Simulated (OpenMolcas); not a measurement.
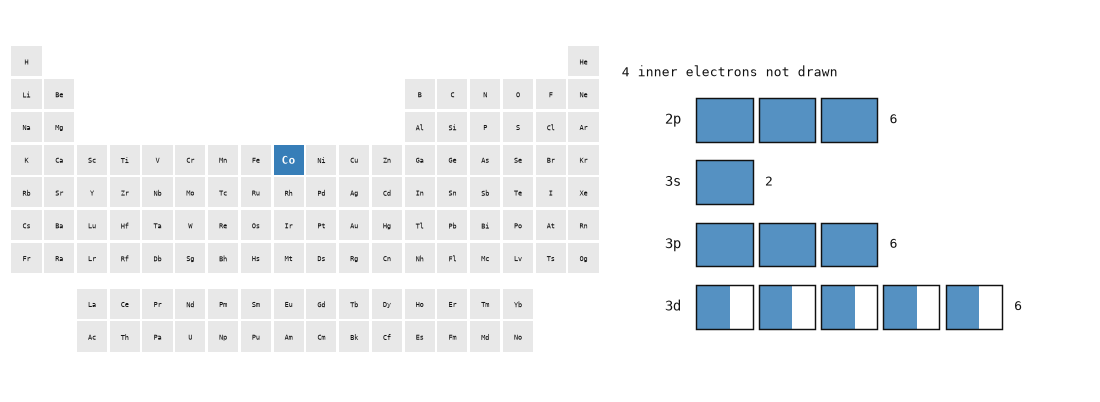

Left, the place of cobalt in the periodic table; right, the outer shells of the leading configuration of the lowest level: a box for each of the 2l + 1 orbitals, shaded by the share of the shell that is filled, with the electron count at the right.

Multiconfigurational calculation for Co³⁺ (part 1 of 2)

System: Co³⁺, among 6 point charges of −2.2 e at 1.84 Å, trigonal prism (D3h), axial distortion 0.87, whose field is part of the energies.
Method: state-averaged CASSCF, active space 6 electrons in the shell 3d, basis ANO-RCC-VDZP, DKH2 scalar Hamiltonian, spin-orbit coupling by RASSI with atomic mean-field integrals (OpenMolcas).

## The input
```
&GATEWAY
Coord
1

Co 0.0 0.0 0.0
Basis=ANO-RCC-VDZP
Group=NoSym
NoMove
AngMom=0.0 0.0 0.0
AMFI
XField
6 Angstrom 0
1.248215 0.000000 1.351873 -2.200000
-0.624107 1.080986 1.351873 -2.200000
-0.624107 -1.080986 1.351873 -2.200000
1.248215 0.000000 -1.351873 -2.200000
-0.624107 1.080986 -1.351873 -2.200000
-0.624107 -1.080986 -1.351873 -2.200000
&SEWARD
&RASSCF
FileOrb=start.orb
Symmetry=1
Spin=5
nActEl=6 0 0
Inactive=9
Ras2=5
CIRoot=5 5 1
SDav=5
CIMx=300
Iter=120 100
PrWF=0.3
OrbListing=Nothing
MaxOrb=0
SupSym
1
10 10 11 12 13 14 23 24 25 26 27
>>> COPY $Project.JobIph JOB001
&RASSCF
FileOrb=start.orb
Symmetry=1
Spin=3
nActEl=6 0 0
Inactive=9
Ras2=5
CIRoot=45 45 1
SDav=45
CIMx=300
Iter=120 100
PrWF=0.3
OrbListing=Nothing
MaxOrb=0
SupSym
1
10 10 11 12 13 14 23 24 25 26 27
>>> COPY $Project.JobIph JOB002
&RASSCF
FileOrb=start.orb
Symmetry=1
Spin=1
nActEl=6 0 0
Inactive=9
Ras2=5
CIRoot=50 50 1
SDav=50
CIMx=300
Iter=120 100
PrWF=0.3
OrbListing=Nothing
MaxOrb=0
SupSym
1
10 10 11 12 13 14 23 24 25 26 27
>>> COPY $Project.JobIph JOB003
&RASSI
NrOfJobIphs=3 5 45 50
1 2 3 4 5
1 2 3 4 5 6 7 8 9 10 11 12 13 14 15 16 17 18 19 20 21 22 23 24 25 26 27
28 29 30 31 32 33 34 35 36 37 38 39 40 41 42 43 44 45
1 2 3 4 5 6 7 8 9 10 11 12 13 14 15 16 17 18 19 20 21 22 23 24 25 26 27
28 29 30 31 32 33 34 35 36 37 38 39 40 41 42 43 44 45 46 47 48 49 50
IphNames
JOB001
JOB002
JOB003
EJob
SpinOrbit
DIPRint=1.0
SOCoupling=1000.0
Subsets=2
Property=9
'ANGMOM' 1 'ANGMOM' 2 'ANGMOM' 3 'MLTPL  1' 1 'MLTPL  1' 2 'MLTPL  1' 3
'AMFI' 1 'AMFI' 2 'AMFI' 3
SOProperty=3
'ANGMOM' 1 'ANGMOM' 2 'ANGMOM' 3
```

The file start.orb holds starting orbitals from an earlier step. A driver script formed the levels outside the program, from RASSI's spin-orbit matrix and the active-space energies, averaged over the components of each term or state.

Hardware: 1 thread of Arm Neoverse V2, 24 GiB of memory available, shared host.

Launched with:
```bash
OMP_NUM_THREADS=1 MOLCAS_MEM=1689 MOLCAS_PROJECT=a pymolcas a.inp > a.log  # once for each step of the input, in one work folder
```

## The program's output (extracts)
```
--- SEWARD ---
Basis set label: CO.ANO-RCC...5S4P2D1F.

      Electronic valence basis set:
      ------------------
      Associated Effective Charge  27.000000 au
      Associated Actual Charge     27.000000 au
      Nuclear Model: Point charge

      Shell  nPrim  nBasis  Cartesian Spherical Contaminant
         s      21       5        X
         p      15       4        X
         d      10       2                 X
         f       6       1                 X
                  Relativistic Douglas-Kroll-Hess integrals:
                    - DKH order of Hamiltonian: 2
                    - DKH order of Properties : 0
                  Atomic mean-field integrals
--- RASSCF ---
Wave function specifications:
      -----------------------------

      Number of closed shell electrons          18
      Number of electrons in active shells       6
      Max number of holes in RAS1 space          0
      Max nr of electrons in RAS3 space          0
      Number of inactive orbitals                9
      Number of active orbitals                  5
      Number of secondary orbitals              20
      Spin quantum number                      2.0
      State symmetry                             1
Orbital specifications:
      -----------------------

      Symmetry species                           1
                                                 a
      Frozen orbitals                            0
      Inactive orbitals                          9
      Active orbitals                            5
      RAS1 orbitals                              0
      RAS2 orbitals                              5
      RAS3 orbitals                              0
      Secondary orbitals                        20
      Deleted orbitals                           0
      Number of basis functions                 34
      Number of CSFs                             5
      Number of root(s) required                 5
      Iter CI   SX   CI       RASSCF       Energy    max ROT     max BLB   max BLB  Level Ln srch  Step   QN
          iter iter root      energy       change     param      element    value   shift minimum  type update
 Nr of preliminary CI iterations:   1
      Total energies have been shifted. Add                -1000.00 au
        1   1    6    0  -400.91690904    0.00E+00   1.81E-01*  11  24 1  5.06E-01*  0.00   0.00    SX    NO
        2   1    7    0  -401.18377067   -2.67E-01*  9.01E-02    7  20 1  3.58E-01*  0.00   0.00    SX    NO
        3   1    6    0  -401.21381625   -3.00E-02* -6.52E-02    9  22 1 -1.79E-01*  0.00   0.00    SX    NO
        4   1    6    0  -401.22932960   -1.55E-02*  4.66E-02    7  20 1  1.37E-01*  0.00   0.00    SX    NO
        5   1    6    0  -401.23511105   -5.78E-03*  1.85E-02    9  22 1 -9.78E-02*  0.00   0.57    LS   YES
        6   1    5    0  -401.24308748   -7.98E-03* -2.10E-03   14  27 1  5.99E-03*  0.00   1.09    QN   YES
        7   1    4    0  -401.24314524   -5.78E-05* -5.44E-05    7  20 1  7.26E-04*  0.00   0.99    QN   YES
        8   1    4    0  -401.24314542   -1.76E-07*  8.09E-06    7  20 1  8.94E-05   0.00   1.15    QN   YES
        9   1    2    0  -401.24314542   -3.21E-09  -1.63E-07    9  22 1 -8.92E-07   0.00   1.00    QN   YES
      Convergence after  9 iterations
       10   1    2    0  -401.24314542   -3.18E-12  -1.63E-07    9  22 1 -1.28E-07   0.00   1.00    QN   YES
      Natural orbitals and occupation numbers for root  1
      sym 1:   2.000000   1.000000   1.000000   1.000000   1.000000
      Natural orbitals and occupation numbers for root  2
      sym 1:   2.000000   1.000000   1.000000   1.000000   1.000000
      Natural orbitals and occupation numbers for root  3
      sym 1:   1.000000   1.000000   2.000000   1.000000   1.000000
::    RASSCF root number  1 Total energy:  -1401.28020633
::    RASSCF root number  2 Total energy:  -1401.28020632
::    RASSCF root number  3 Total energy:  -1401.21855414
::    RASSCF root number  4 Total energy:  -1401.21838019
::    RASSCF root number  5 Total energy:  -1401.21838014
--- RASSCF ---
Wave function specifications:
      -----------------------------

      Number of closed shell electrons          18
      Number of electrons in active shells       6
      Max number of holes in RAS1 space          0
      Max nr of electrons in RAS3 space          0
      Number of inactive orbitals                9
      Number of active orbitals                  5
      Number of secondary orbitals              20
      Spin quantum number                      1.0
      State symmetry                             1
Orbital specifications:
      -----------------------

      Symmetry species                           1
                                                 a
      Frozen orbitals                            0
      Inactive orbitals                          9
      Active orbitals                            5
      RAS1 orbitals                              0
      RAS2 orbitals                              5
      RAS3 orbitals                              0
      Secondary orbitals                        20
      Deleted orbitals                           0
      Number of basis functions                 34
      Number of CSFs                            45
      Number of root(s) required                45
      Iter CI   SX   CI       RASSCF       Energy    max ROT     max BLB   max BLB  Level Ln srch  Step   QN
          iter iter root      energy       change     param      element    value   shift minimum  type update
 Nr of preliminary CI iterations:   1
      Total energies have been shifted. Add                -1000.00 au
        1   1    4    0  -401.06433424    0.00E+00   1.05E-02   11  24 1 -2.18E-02*  0.00   0.00    SX    NO
        2   1    6    0  -401.06486068   -5.26E-04* -5.45E-03    7  20 1 -2.24E-02*  0.00   0.00    SX    NO
        3   1    6    0  -401.06499201   -1.31E-04*  4.47E-03    9  22 1  1.39E-02*  0.00   0.00    SX    NO
        4   1    5    0  -401.06506236   -7.04E-05* -3.36E-03    7  20 1 -1.11E-02*  0.00   0.00    SX    NO
        5   1    5    0  -401.06510404   -4.17E-05*  1.44E-03    7  20 1  8.36E-03*  0.00   0.57    LS   YES
        6   1    4    0  -401.06516090   -5.69E-05* -1.29E-05   11  24 1 -4.39E-05   0.00   1.01    QN   YES
        7   1    3    0  -401.06516090   -3.31E-09   3.87E-07    7  20 1 -3.08E-06   0.00   1.02    QN   YES
      Convergence after  7 iterations
        8   1    3    0  -401.06516090   -7.05E-12   3.87E-07    8  21 1 -5.35E-07   0.00   1.02    QN   YES
      Natural orbitals and occupation numbers for root  1
      sym 1:   1.773997   0.500979   1.611642   1.246512   0.866870
      Natural orbitals and occupation numbers for root  2
      sym 1:   1.773997   0.500980   1.611641   1.246513   0.866869
      Natural orbitals and occupation numbers for root  3
      sym 1:   1.480965   0.892024   1.480964   1.254023   0.892024
::    RASSCF root number  1 Total energy:  -1401.15810904
::    RASSCF root number  2 Total energy:  -1401.15810904
::    RASSCF root number  3 Total energy:  -1401.15282693
::    RASSCF root number  4 Total energy:  -1401.15282693
::    RASSCF root number  5 Total energy:  -1401.15248609
::    RASSCF root number  6 Total energy:  -1401.15248608
::    RASSCF root number  7 Total energy:  -1401.15202491
::    RASSCF root number  8 Total energy:  -1401.14697452
::    RASSCF root number  9 Total energy:  -1401.14697452
::    RASSCF root number 10 Total energy:  -1401.12685340
::    RASSCF root number 11 Total energy:  -1401.12685340
::    RASSCF root number 12 Total energy:  -1401.12666331
::    RASSCF root number 13 Total energy:  -1401.12654810
::    RASSCF root number 14 Total energy:  -1401.12654810
::    RASSCF root number 15 Total energy:  -1401.12342540
::    RASSCF root number 16 Total energy:  -1401.12342540
::    RASSCF root number 17 Total energy:  -1401.11722194
::    RASSCF root number 18 Total energy:  -1401.11722192
::    RASSCF root number 19 Total energy:  -1401.11396477
::    RASSCF root number 20 Total energy:  -1401.10502193
::    RASSCF root number 21 Total energy:  -1401.10502193
::    RASSCF root number 22 Total energy:  -1401.09772287
::    RASSCF root number 23 Total energy:  -1401.09772287
::    RASSCF root number 24 Total energy:  -1401.09165784
::    RASSCF root number 25 Total energy:  -1401.08857163
::    RASSCF root number 26 Total energy:  -1401.08857161
::    RASSCF root number 27 Total energy:  -1401.08836035
::    RASSCF root number 28 Total energy:  -1401.08836035
::    RASSCF root number 29 Total energy:  -1401.07625012
::    RASSCF root number 30 Total energy:  -1401.07625012
--- RASSCF ---
Wave function specifications:
      -----------------------------

      Number of closed shell electrons          18
      Number of electrons in active shells       6
      Max number of holes in RAS1 space          0
      Max nr of electrons in RAS3 space          0
      Number of inactive orbitals                9
      Number of active orbitals                  5
      Number of secondary orbitals              20
      Spin quantum number                      0.0
      State symmetry                             1
Orbital specifications:
      -----------------------

      Symmetry species                           1
                                                 a
      Frozen orbitals                            0
      Inactive orbitals                          9
      Active orbitals                            5
      RAS1 orbitals                              0
      RAS2 orbitals                              5
      RAS3 orbitals                              0
      Secondary orbitals                        20
      Deleted orbitals                           0
      Number of basis functions                 34
      Number of CSFs                            50
      Number of root(s) required                50
      Iter CI   SX   CI       RASSCF       Energy    max ROT     max BLB   max BLB  Level Ln srch  Step   QN
          iter iter root      energy       change     param      element    value   shift minimum  type update
 Nr of preliminary CI iterations:   1
      Total energies have been shifted. Add                -1000.00 au
        1   1    4    0  -400.97658122    0.00E+00   5.66E-03   10  27 1 -1.03E-02*  0.00   0.00    SX    NO
        2   1    5    0  -400.97671186   -1.31E-04*  3.31E-03    7  20 1 -1.12E-02*  0.00   0.00    SX    NO
        3   1    5    0  -400.97674414   -3.23E-05* -2.68E-03    9  22 1  7.00E-03*  0.00   0.00    SX    NO
        4   1    5    0  -400.97676183   -1.77E-05* -2.03E-03    7  20 1 -5.57E-03*  0.00   0.00    SX    NO
        5   1    5    0  -400.97677227   -1.04E-05* -8.75E-04    7  20 1  4.23E-03*  0.00   0.57    LS   YES
        6   1    3    0  -400.97678689   -1.46E-05*  4.71E-06   10  27 1 -1.32E-05   0.00   1.00    QN   YES
        7   1    3    0  -400.97678689   -3.42E-10  -2.84E-07    7  20 1 -2.19E-06   0.00   1.06    QN   YES
      Convergence after  7 iterations
        8   1    3    0  -400.97678689   -3.64E-12  -2.84E-07    8  21 1 -2.42E-07   0.00   1.06    QN   YES
      Natural orbitals and occupation numbers for root  1
      sym 1:   1.742952   0.425891   1.662315   1.742952   0.425891
      Natural orbitals and occupation numbers for root  2
      sym 1:   1.845707   0.490505   1.090041   1.652920   0.920826
      Natural orbitals and occupation numbers for root  3
      sym 1:   1.845707   0.920826   1.652919   1.090041   0.490506
::    RASSCF root number  1 Total energy:  -1401.11484338
::    RASSCF root number  2 Total energy:  -1401.10900328
::    RASSCF root number  3 Total energy:  -1401.10900328
::    RASSCF root number  4 Total energy:  -1401.09738308
::    RASSCF root number  5 Total energy:  -1401.09738307
::    RASSCF root number  6 Total energy:  -1401.09316427
::    RASSCF root number  7 Total energy:  -1401.09316427
::    RASSCF root number  8 Total energy:  -1401.08473210
::    RASSCF root number  9 Total energy:  -1401.08473210
::    RASSCF root number 10 Total energy:  -1401.08306304
::    RASSCF root number 11 Total energy:  -1401.06987264
::    RASSCF root number 12 Total energy:  -1401.06987263
::    RASSCF root number 13 Total energy:  -1401.06306725
::    RASSCF root number 14 Total energy:  -1401.06306725
::    RASSCF root number 15 Total energy:  -1401.06223405
::    RASSCF root number 16 Total energy:  -1401.06223405
::    RASSCF root number 17 Total energy:  -1401.04621257
::    RASSCF root number 18 Total energy:  -1401.04621257
::    RASSCF root number 19 Total energy:  -1401.04502957
::    RASSCF root number 20 Total energy:  -1401.04502957
::    RASSCF root number 21 Total energy:  -1401.04456966
::    RASSCF root number 22 Total energy:  -1401.04456966
::    RASSCF root number 23 Total energy:  -1401.03246532
::    RASSCF root number 24 Total energy:  -1401.02576118
::    RASSCF root number 25 Total energy:  -1401.02576118
::    RASSCF root number 26 Total energy:  -1401.02406143
::    RASSCF root number 27 Total energy:  -1401.02406142
::    RASSCF root number 28 Total energy:  -1401.01319091
::    RASSCF root number 29 Total energy:  -1401.00927211
::    RASSCF root number 30 Total energy:  -1400.99481448
```

(Continued in part 2.) Outcome of the run: converged.

Time and hardware: the OpenMolcas run behind this needed 19 s on one thread of Arm Neoverse V2. The machine was shared, so the time is rough.
